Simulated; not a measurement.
# CuO+ (triplet): the correlation ladder, def2-SVP

How much of the correlation energy of CuO+ (triplet) does each wave-function method recover here?

Program: an electronic-structure code, Gaussian basis. Level of theory: def2-SVP, core rule «outside noble gas», up to 10 orbitals frozen. These are calculated values, not measurements.

The runs, in order: UHF; CCSD(T) on ROHF; CCSD(T) on UHF; CISD as a restricted active space (open shells left free, so some higher excitations enter); CCSDT(Q) on ROHF; CCSDT(Q) on UHF.

10 further runs of the same task are left out: 2 for a known fault of the program, 2 that didn't finish, 6 set aside as unsound or not needed. Runs told in other sessions of the task aren't counted.

## 1. The geometry

The geometry is a PBE0/def2-TZVP stationary point (not a proven minimum) of the parent state, kept for this charge and spin.

2 atoms, charge 1, spin multiplicity 3.

Atoms are counted from 1 here; the program's logs count them from 0.

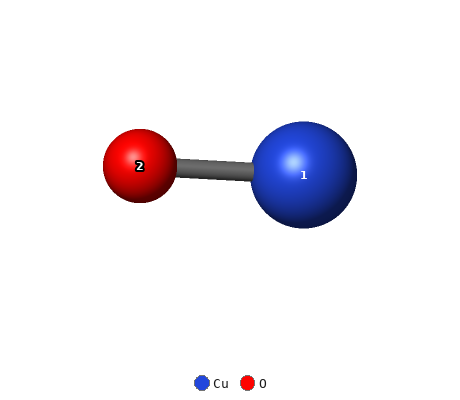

The geometry (copper blue, oxygen red); atoms are numbered from 1 in the order of the file.

Geometry (Å):

```xyz
2
CuO
Cu    0.0000    0.0000    0.0000
O     0.0000    0.0000    1.7582
```

In the tables R marks a restricted open-shell determinant and U an unrestricted one; energies count from the table's Hartree-Fock row.

## 2. UHF

Contents of in.yaml:

```yaml
crystal:
  periodic: [false, false, false]
  atoms:
    - {symbol: Cu, position_ang: [0.000000, 0.000000, 0.000000]}
    - {symbol: O, position_ang: [0.000000, 0.000000, 1.758200]}
basis:
  gaussian: {orbitals: def2-SVP}
total_charge: 1
magnetization: {spin_polarized: true, initial_magnetization: 2}
hamiltonian: {xc: hf}
output: {orbitals: {seedname: orbitals}}
```

The run is started by

```console
$ dft run in.yaml --threads 1 --pin off --events-out ev --progress --plain --max-ram 2393MiB
```

Standard output:

```text
Functional definition: HF
  name "HF"
  cite "Fock, Z. Phys. 61, 126 (1930) doi:10.1007/BF01340294"
  parent pbe
  exchange = exact_x
  correlation = 0
474 factors; integrals over basis functions are off by at most 7.9e-4 eV
mean field evaluation 1: about -46606.7257 eV, gradient 5.9e1 eV
mean field evaluation 2: about -46606.8440 eV, gradient 5.9e1 eV
mean field evaluation 4: about -46617.4998 eV, gradient 3.2e0 eV
mean field evaluation 8: about -46617.6812 eV, gradient 2.9e-1 eV
mean field evaluation 16: about -46617.6827 eV, gradient 2.0e-5 eV
mean field evaluation 32: about -46616.6235 eV, gradient 1.3e0 eV
mean field evaluation 64: about -46615.5549 eV, gradient 2.0e1 eV
mean field evaluation 96: about -46612.6315 eV, gradient 2.6e1 eV
mean field evaluation 128: about -46613.8298 eV, gradient 1.1e1 eV
mean field evaluation 160: about -46613.3653 eV, gradient 1.5e1 eV
mean field evaluation 192: about -46617.1156 eV, gradient 3.5e-1 eV
mean field -46617.68268035 eV, -1713.1682399025 hartree, gradient 2.1e-5 eV, S^2 2.013455; 4 other end points of the search recorded, 0 dependent functions left out
reference -46617.68268035 eV, -1713.1682399025 hartree; 19, 17 occupied and 26, 28 virtual orbitals, 474 factors
Total energy: -46617.68268035 eV, -1713.1682399025 hartree
```

It took 1.9 s on 1 thread of Arm Neoverse V1, shared host.

From the report: ⟨S²⟩ of the determinant 2.013 (pure triplet: 2.00).

## 3. CCSD(T) on ROHF

Contents of in.yaml:

```yaml
crystal:
  periodic: [false, false, false]
  atoms:
    - {symbol: Cu, position_ang: [0.000000, 0.000000, 0.000000]}
    - {symbol: O, position_ang: [0.000000, 0.000000, 1.758200]}
basis:
  gaussian: {orbitals: def2-SVP}
total_charge: 1
magnetization: {spin_polarized: false, initial_magnetization: 2}
correlation: {method: ccsd_t, electrons: outside_noble_gas}
```

Launched as before.

Standard output:

```text
Functional definition: HF
  name "HF"
  cite "Fock, Z. Phys. 61, 126 (1930) doi:10.1007/BF01340294"
  parent pbe
  exchange = exact_x
  correlation = 0
474 factors; integrals over basis functions are off by at most 7.9e-4 eV
mean field evaluation 1: about -46606.3854 eV, gradient 8.4e1 eV
mean field evaluation 2: about -46606.4986 eV, gradient 8.3e1 eV
mean field evaluation 4: about -46614.6820 eV, gradient 3.6e1 eV
mean field evaluation 8: about -46617.4403 eV, gradient 1.6e0 eV
mean field evaluation 16: about -46617.4923 eV, gradient 1.2e-5 eV
mean field evaluation 32: about -46616.5197 eV, gradient 2.2e1 eV
mean field evaluation 64: about -46614.5248 eV, gradient 1.9e-6 eV
mean field evaluation 96: about -46614.5343 eV, gradient 1.0e0 eV
mean field evaluation 128: about -46616.1496 eV, gradient 2.3e-2 eV
mean field evaluation 160: about -46617.4874 eV, gradient 6.9e-1 eV
mean field evaluation 192: about -46612.1995 eV, gradient 4.4e1 eV
mean field evaluation 224: about -46615.6541 eV, gradient 1.7e0 eV
mean field evaluation 256: about -46616.1369 eV, gradient 1.0e0 eV
mean field evaluation 288: about -46616.3839 eV, gradient 3.7e0 eV
mean field evaluation 320: about -46614.5248 eV, gradient 1.7e-3 eV
mean field evaluation 352: about -46616.7785 eV, gradient 5.2e0 eV
mean field evaluation 384: about -46611.3778 eV, gradient 2.5e-3 eV
mean field evaluation 416: about -46612.1340 eV, gradient 7.3e-3 eV
mean field evaluation 448: about -46613.7290 eV, gradient 2.8e1 eV
mean field evaluation 480: about -46615.3246 eV, gradient 5.0e0 eV
mean field evaluation 512: about -46615.6740 eV, gradient 1.1e-2 eV
mean field evaluation 544: about -46616.0307 eV, gradient 6.5e0 eV
mean field evaluation 576: about -46616.4941 eV, gradient 2.3e-4 eV
mean field evaluation 608: about -46614.5247 eV, gradient 5.4e-2 eV
mean field evaluation 640: about -46614.3373 eV, gradient 1.8e-2 eV
mean field evaluation 672: about -46614.8698 eV, gradient 4.6e-1 eV
mean field evaluation 704: about -46611.5577 eV, gradient 1.8e0 eV
mean field evaluation 736: about -46611.5405 eV, gradient 1.7e0 eV
mean field evaluation 768: about -46611.3779 eV, gradient 1.2e-2 eV
mean field evaluation 800: about -46611.7590 eV, gradient 6.8e-2 eV
mean field evaluation 832: about -46609.6384 eV, gradient 1.1e1 eV
mean field evaluation 864: about -46615.0363 eV, gradient 1.7e1 eV
mean field evaluation 896: about -46616.9287 eV, gradient 3.6e-3 eV
mean field evaluation 928: about -46616.0093 eV, gradient 6.5e0 eV
mean field evaluation 960: about -46614.3372 eV, gradient 4.9e-3 eV
mean field evaluation 992: about -46612.1340 eV, gradient 1.4e-3 eV
mean field evaluation 1024: about -46611.3812 eV, gradient 3.0e-1 eV
mean field evaluation 1056: about -46617.1407 eV, gradient 9.1e0 eV
mean field evaluation 1088: about -46617.4923 eV, gradient 5.6e-4 eV
mean field evaluation 1120: about -46609.3284 eV, gradient 1.1e-1 eV
mean field evaluation 1152: about -46611.5296 eV, gradient 4.4e0 eV
mean field evaluation 1184: about -46609.4510 eV, gradient 1.3e-2 eV
mean field evaluation 1216: about -46612.1173 eV, gradient 2.4e-1 eV
mean field evaluation 1248: about -46609.1508 eV, gradient 1.2e-1 eV
mean field -46617.49227044 eV, -1713.1612424676 hartree, gradient 2.4e-6 eV, S^2 2.000000; 19 other end points of the search recorded, 0 dependent functions left out
mean field evaluation 1280: about -46617.6827 eV, gradient 1.6e-4 eV
mean field evaluation 1312: about -46617.6751 eV, gradient 2.0e-1 eV
mean field evaluation 1344: about -46615.6943 eV, gradient 3.7e0 eV
mean field evaluation 1376: about -46614.8635 eV, gradient 1.0e0 eV
mean field evaluation 1408: about -46615.8600 eV, gradient 2.2e-1 eV
determinant -46617.49227044 eV, -1713.1612424676 hartree, with singles and doubles -46628.06509420 eV, -1713.5497865741 hartree
determinant -46616.92874328 eV, -1713.1405332262 hartree, with singles and doubles -46627.53844407 eV, -1713.5304325389 hartree
determinant -46616.49411092 eV, -1713.1245607818 hartree, with singles and doubles -46627.33670809 eV, -1713.5230188784 hartree
determinant -46616.14958448 eV, -1713.1118996687 hartree, with singles and doubles -46627.30415417 eV, -1713.5218225438 hartree
determinant -46615.68385303 eV, -1713.0947843535 hartree, with singles and doubles -46625.16259362 eV, -1713.4431216454 hartree
determinant -46615.67400084 eV, -1713.0944222923 hartree, with singles and doubles -46625.23834180 eV, -1713.4459053396 hartree
determinant -46614.87119694 eV, -1713.0649197932 hartree, with singles and doubles -46628.18654060 eV, -1713.5542496471 hartree
determinant -46614.52484385 eV, -1713.0521915519 hartree, with singles and doubles -46623.86325312 eV, -1713.3953717624 hartree
determinant -46614.33717254 eV, -1713.0452947584 hartree, with singles and doubles -46623.76685431 eV, -1713.3918291717 hartree
determinant -46611.56873676 eV, -1712.9435566199 hartree, with singles and doubles -46620.67652706 eV, -1713.2782617400 hartree
determinant -46617.49227044 eV, -1713.1612424676 hartree, with singles and doubles -46628.08729374 eV, -1713.5506023922 hartree
determinant -46614.87119694 eV, -1713.0649197932 hartree, with singles and doubles -46627.32208666 eV, -1713.5224815506 hartree
mean field evaluation 1440: about -46617.4922 eV, gradient 8.6e-2 eV
10 core orbitals not correlated: weight in the atoms' cores, before any rotation towards them, 1.000 or more for the frozen orbitals, at most 0.000 for the correlated occupied ones
reference -46617.49227044 eV, -1713.1612424676 hartree; 9, 7 occupied and 26, 28 virtual orbitals, 474 factors
second order -10.77766268 eV of doubles, -0.12349448 eV of singles
cycle   1  -10.59502315 eV  change    1.5e-7 eV  update   3.9e-6
perturbative correction -0.40638105 eV, -0.0149342280 hartree
Total energy: -46628.49367464 eV, -1713.5655366147 hartree
```

Wall time 15 s (1 thread of Arm Neoverse V1, shared host).

From the report: correlation -11.0014 eV; T1 0.054; largest double amplitude 0.04.

## 4. CCSD(T) on UHF

Edit in.yaml of step 3 so:

```diff
@@ -8,3 +8,3 @@
 total_charge: 1
-magnetization: {spin_polarized: false, initial_magnetization: 2}
+magnetization: {spin_polarized: true, initial_magnetization: 2}
 correlation: {method: ccsd_t, electrons: outside_noble_gas}
```

Same command.

Standard output:

```text
Functional definition: HF
  name "HF"
  cite "Fock, Z. Phys. 61, 126 (1930) doi:10.1007/BF01340294"
  parent pbe
  exchange = exact_x
  correlation = 0
474 factors; integrals over basis functions are off by at most 7.9e-4 eV
mean field evaluation 1: about -46606.7257 eV, gradient 5.9e1 eV
mean field evaluation 2: about -46606.8440 eV, gradient 5.9e1 eV
mean field evaluation 4: about -46617.4998 eV, gradient 3.2e0 eV
mean field evaluation 8: about -46617.6812 eV, gradient 2.9e-1 eV
mean field evaluation 16: about -46617.6827 eV, gradient 2.3e-6 eV
mean field evaluation 32: about -46616.6667 eV, gradient 4.8e-1 eV
mean field evaluation 64: about -46607.2737 eV, gradient 4.0e1 eV
mean field evaluation 96: about -46617.3701 eV, gradient 2.4e0 eV
mean field evaluation 128: about -46617.2100 eV, gradient 6.8e0 eV
mean field evaluation 160: about -46612.6313 eV, gradient 2.6e1 eV
mean field evaluation 192: about -46615.8217 eV, gradient 1.2e0 eV
mean field evaluation 224: about -46616.6691 eV, gradient 1.1e-1 eV
mean field evaluation 256: about -46616.6057 eV, gradient 3.1e-2 eV
mean field evaluation 288: about -46614.2787 eV, gradient 1.8e1 eV
mean field evaluation 320: about -46611.8220 eV, gradient 3.3e1 eV
mean field evaluation 352: about -46615.0126 eV, gradient 3.4e-2 eV
mean field evaluation 384: about -46614.8901 eV, gradient 3.4e-2 eV
mean field evaluation 416: about -46614.8068 eV, gradient 9.7e-4 eV
mean field evaluation 448: about -46614.2595 eV, gradient 3.1e-1 eV
mean field evaluation 480: about -46615.8352 eV, gradient 5.6e-1 eV
mean field evaluation 512: about -46614.6108 eV, gradient 1.9e1 eV
mean field evaluation 544: about -46615.8601 eV, gradient 4.4e-2 eV
mean field evaluation 576: about -46614.6089 eV, gradient 1.9e1 eV
mean field evaluation 608: about -46616.4056 eV, gradient 5.1e-3 eV
mean field evaluation 640: about -46614.0538 eV, gradient 1.5e-2 eV
mean field evaluation 672: about -46614.0538 eV, gradient 8.6e-4 eV
mean field evaluation 704: about -46613.9571 eV, gradient 2.9e-4 eV
mean field evaluation 736: about -46615.7626 eV, gradient 7.3e-1 eV
mean field evaluation 768: about -46615.8598 eV, gradient 6.9e-2 eV
mean field evaluation 800: about -46615.8571 eV, gradient 3.2e-4 eV
mean field evaluation 832: about -46612.5121 eV, gradient 5.2e-2 eV
mean field evaluation 864: about -46616.6934 eV, gradient 3.8e-1 eV
mean field evaluation 896: about -46615.4261 eV, gradient 1.3e1 eV
mean field evaluation 928: about -46611.6540 eV, gradient 2.6e1 eV
mean field evaluation 960: about -46615.9246 eV, gradient 5.4e0 eV
mean field evaluation 992: about -46615.8571 eV, gradient 3.7e-3 eV
mean field evaluation 1024: about -46614.5338 eV, gradient 1.8e1 eV
mean field evaluation 1056: about -46611.9200 eV, gradient 1.3e1 eV
mean field evaluation 1088: about -46614.2467 eV, gradient 1.4e-1 eV
mean field evaluation 1120: about -46614.7502 eV, gradient 4.7e0 eV
mean field evaluation 1152: about -46615.3153 eV, gradient 2.1e0 eV
mean field evaluation 1184: about -46615.6795 eV, gradient 5.0e0 eV
mean field evaluation 1216: about -46615.6815 eV, gradient 5.1e0 eV
mean field evaluation 1248: about -46613.4632 eV, gradient 1.6e-3 eV
mean field evaluation 1280: about -46613.3535 eV, gradient 6.8e-2 eV
mean field evaluation 1312: about -46613.2284 eV, gradient 3.7e-2 eV
mean field evaluation 1344: about -46617.0575 eV, gradient 2.2e0 eV
mean field evaluation 1376: about -46614.5059 eV, gradient 1.1e0 eV
mean field evaluation 1408: about -46614.2576 eV, gradient 2.9e-3 eV
mean field evaluation 1440: about -46614.2587 eV, gradient 5.7e-4 eV
mean field -46617.68268035 eV, -1713.1682399025 hartree, gradient 2.3e-6 eV, S^2 2.013455; 28 other end points of the search recorded, 0 dependent functions left out
determinant -46617.68268035 eV, -1713.1682399025 hartree, with singles and doubles -46628.06666743 eV, -1713.5498443894 hartree
determinant -46617.11814531 eV, -1713.1474936227 hartree, with singles and doubles -46627.53548652 eV, -1713.5303238508 hartree
determinant -46616.69527801 eV, -1713.1319535360 hartree, with singles and doubles -46627.37024525 eV, -1713.5242513461 hartree
determinant -46616.60582353 eV, -1713.1286661444 hartree, with singles and doubles -46627.52549637 eV, -1713.5299567196 hartree
determinant -46616.40563965 eV, -1713.1213095226 hartree, with singles and doubles -46627.60142448 eV, -1713.5327470264 hartree
determinant -46615.86025007 eV, -1713.1012668252 hartree, with singles and doubles -46625.28848059 eV, -1713.4477479061 hartree
determinant -46615.85944159 eV, -1713.1012371140 hartree, with singles and doubles -46625.28818260 eV, -1713.4477369553 hartree
determinant -46615.85711265 eV, -1713.1011515272 hartree, with singles and doubles -46625.21440113 eV, -1713.4450255359 hartree
determinant -46615.01273035 eV, -1713.0701210500 hartree, with singles and doubles -46623.26155751 eV, -1713.3732598568 hartree
determinant -46614.89015881 eV, -1713.0656166288 hartree, with singles and doubles -46623.13442587 eV, -1713.3685878552 hartree
determinant -46614.80677396 eV, -1713.0625522921 hartree, with singles and doubles -46622.99138114 eV, -1713.3633310584 hartree
determinant -46614.67440493 eV, -1713.0576878200 hartree, with singles and doubles -46623.91546384 eV, -1713.3972904711 hartree
determinant -46614.48750037 eV, -1713.0508192043 hartree, with singles and doubles -46623.81872211 eV, -1713.3937352783 hartree
determinant -46614.34772614 eV, -1713.0456825958 hartree, with singles and doubles -46622.64404130 eV, -1713.3505665547 hartree
determinant -46614.25872208 eV, -1713.0424117571 hartree, with singles and doubles -46622.45243078 eV, -1713.3435249978 hartree
determinant -46614.25762475 eV, -1713.0423714308 hartree, with singles and doubles -46622.46522737 eV, -1713.3439952638 hartree
determinant -46614.24699292 eV, -1713.0419807182 hartree, with singles and doubles -46622.47964990 eV, -1713.3445252821 hartree
determinant -46617.68268035 eV, -1713.1682399025 hartree, with singles and doubles -46628.08422371 eV, -1713.5504895707 hartree
determinant -46617.11814531 eV, -1713.1474936227 hartree, with singles and doubles -46627.56761180 eV, -1713.5315044332 hartree
determinant -46616.60582353 eV, -1713.1286661444 hartree, with singles and doubles -46627.55959206 eV, -1713.5312097130 hartree
determinant -46616.40563965 eV, -1713.1213095226 hartree, with singles and doubles -46627.87960904 eV, -1713.5429701203 hartree
10 core orbitals not correlated: weight in the atoms' cores, before any rotation towards them, 1.000 or more for the frozen orbitals, at most 0.000 for the correlated occupied ones
reference -46617.68268035 eV, -1713.1682399025 hartree; 9, 7 occupied and 26, 28 virtual orbitals, 474 factors
second order -10.75706696 eV of doubles, -0.00000000 eV of singles
cycle   1  -10.40154290 eV  change    4.6e-7 eV  update   3.5e-6
perturbative correction -0.41061178 eV, -0.0150897047 hartree
Total energy: -46628.49483503 eV, -1713.5655792584 hartree
```

Run time: 22 s. Hardware: 1 thread of Arm Neoverse V1, shared host.

From the report: ⟨S²⟩ of the determinant 2.013 (pure triplet: 2.00); correlation -10.8122 eV; T1 0.049; largest double amplitude 0.04.

## 5. CISD as a restricted active space (open shells left free, so some higher excitations enter)

Contents of in.yaml:

```yaml
crystal:
  periodic: [false, false, false]
  atoms:
    - {symbol: Cu, position_ang: [0.000000, 0.000000, 0.000000]}
    - {symbol: O, position_ang: [0.000000, 0.000000, 1.758200]}
basis:
  gaussian: {orbitals: def2-SVP}
total_charge: 1
magnetization: {spin_polarized: false, initial_magnetization: 2}
correlation: {active_space: {ras: {orbitals: [7, 2, 26], electrons: 16, max_holes: 2, max_particles: 2}, fixed_orbitals: true}}
```

The command is unchanged.

Standard output:

```text
Functional definition: HF
  name "HF"
  cite "Fock, Z. Phys. 61, 126 (1930) doi:10.1007/BF01340294"
  parent pbe
  exchange = exact_x
  correlation = 0
474 factors; integrals over basis functions are off by at most 7.9e-4 eV
mean field evaluation 1: about -46606.3854 eV, gradient 8.4e1 eV
mean field evaluation 2: about -46606.4986 eV, gradient 8.3e1 eV
mean field evaluation 4: about -46614.6820 eV, gradient 3.6e1 eV
mean field evaluation 8: about -46617.4403 eV, gradient 1.6e0 eV
mean field evaluation 16: about -46617.4923 eV, gradient 1.2e-5 eV
mean field evaluation 32: about -46616.4941 eV, gradient 1.0e-4 eV
mean field evaluation 64: about -46611.5687 eV, gradient 2.8e-6 eV
mean field evaluation 96: about -46612.9206 eV, gradient 4.8e0 eV
mean field evaluation 128: about -46617.4294 eV, gradient 1.5e0 eV
mean field evaluation 160: about -46617.2022 eV, gradient 1.6e0 eV
mean field evaluation 192: about -46608.0284 eV, gradient 2.9e1 eV
mean field evaluation 224: about -46611.3412 eV, gradient 1.5e0 eV
mean field evaluation 256: about -46616.4777 eV, gradient 3.0e0 eV
mean field -46617.49227044 eV, -1713.1612424676 hartree, gradient 2.4e-6 eV, S^2 2.000000; 14 other end points of the search recorded, 0 dependent functions left out
reference -46617.49227044 eV, -1713.1612424676 hartree; 19, 17 occupied and 26, 28 virtual orbitals, 474 factors
state -46627.29622547 eV, -1713.5215311695 hartree
Total energy: -46627.29622547 eV, -1713.5215311695 hartree
```

Wall time 17 s (1 thread of Arm Neoverse V1, shared host).

From the report: 71,536 determinants.

(Part 1 of 2 ends here.)
